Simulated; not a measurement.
**Run report: C3H5N, single-point calculation**

- system: C3H5N, SMILES C1=NCC1
- method: RKS r2SCANh/def2-TZVPP

The geometry comes from this level: PBE0-D4/def2-TZVP.

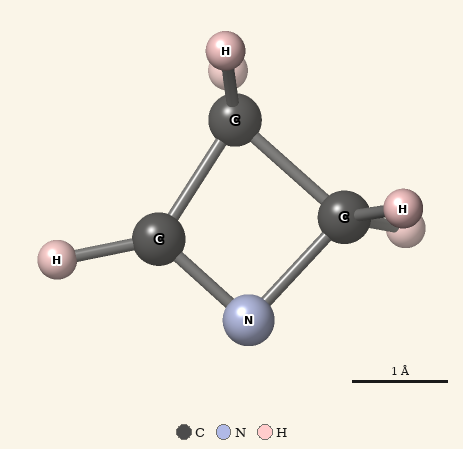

Figure 1. The structure (ball-and-stick view, seen at a tilt). Bond lengths as drawn: C–C 1.50 to 1.55 Å, C–H 1.09 Å and C–N 1.28 to 1.48 Å.

Input file
```yaml
crystal:
  periodic: [false, false, false]
  atoms:
    - {symbol: C, position_ang: [-0.740215, 0.500129, -0.709207]}
    - {symbol: N, position_ang: [0.435168, 0.982389, -0.862558]}
    - {symbol: C, position_ang: [0.959308, 0.070522, 0.185099]}
    - {symbol: C, position_ang: [-0.465702, -0.506080, 0.363040]}
    - {symbol: H, position_ang: [-1.635600, 0.800122, -1.253347]}
    - {symbol: H, position_ang: [1.711805, -0.621493, -0.198923]}
    - {symbol: H, position_ang: [1.369265, 0.608132, 1.042715]}
    - {symbol: H, position_ang: [-0.601624, -1.554322, 0.087721]}
    - {symbol: H, position_ang: [-0.943907, -0.325599, 1.328358]}
basis:
  gaussian: {orbitals: def2-TZVPP}
hamiltonian: {xc: {name: r2SCANh}, pseudopotentials: {relativity: scalar}}
accuracy: high
```

Launched with:
```bash
dft run in.yaml --threads 2 --pin off --events-out ev --progress --plain --max-ram 4352MiB
```

The program's output
```
Functional definition: r2SCANh
  name "r2SCANh"
  cite "Bursch, Neugebauer, Ehlert & Grimme, J. Chem. Phys. 156, 134105 (2022) doi:10.1063/5.0086040"
  cite "Furness, Kaplan, Ning, Perdew & Sun, J. Phys. Chem. Lett. 11, 8208 (2020) doi:10.1021/acs.jpclett.0c02405"
  cite "Furness, Kaplan, Ning, Perdew & Sun, J. Phys. Chem. Lett. 11, 9248 (2020) doi:10.1021/acs.jpclett.0c03077"
  parent r2scan
  parameter a = 0.1
  parameter k0 = 0.174
  parameter k1 = 0.065
  parameter a1 = 4.9479
  exchange = (1 - a)*r2scan_x(k0 = k0, k1 = k1, a1 = a1) + a*exact_x
  correlation = r2scan_c
3420 factors; integrals over basis functions are off by at most 3.4e-9 eV
mean field evaluation 1: about -4674.0419 eV, gradient 5.6e1 eV
mean field evaluation 2: about -4668.1869 eV, gradient 7.5e1 eV
mean field evaluation 4: about -4681.2853 eV, gradient 7.2e0 eV
mean field evaluation 8: about -4681.3928 eV, gradient 2.5e-1 eV
mean field evaluation 16: about -4681.3930 eV, gradient 1.9e-5 eV
mean field -4681.39297041 eV, -172.0380185005 hartree, gradient 8.2e-8 eV, S^2 0.000000; 0 other end points of the search recorded, 0 dependent functions left out
reference -4681.39297117 eV, -172.0380185282 hartree; 15, 15 occupied and 179, 179 virtual orbitals, 3420 factors
Total energy: -4681.39297117 eV, -172.0380185282 hartree
Relativity: scalar
```

Key numbers

- outcome: converged
- total energy: −4681.3930 eV
- SCF solution under orbital rotations: stable
- hardware: 2 threads of Arm Neoverse V2, 23 GiB of memory available, shared host
- wall time: 15 s (CPU time 28 s)
- peak memory: 1 GiB
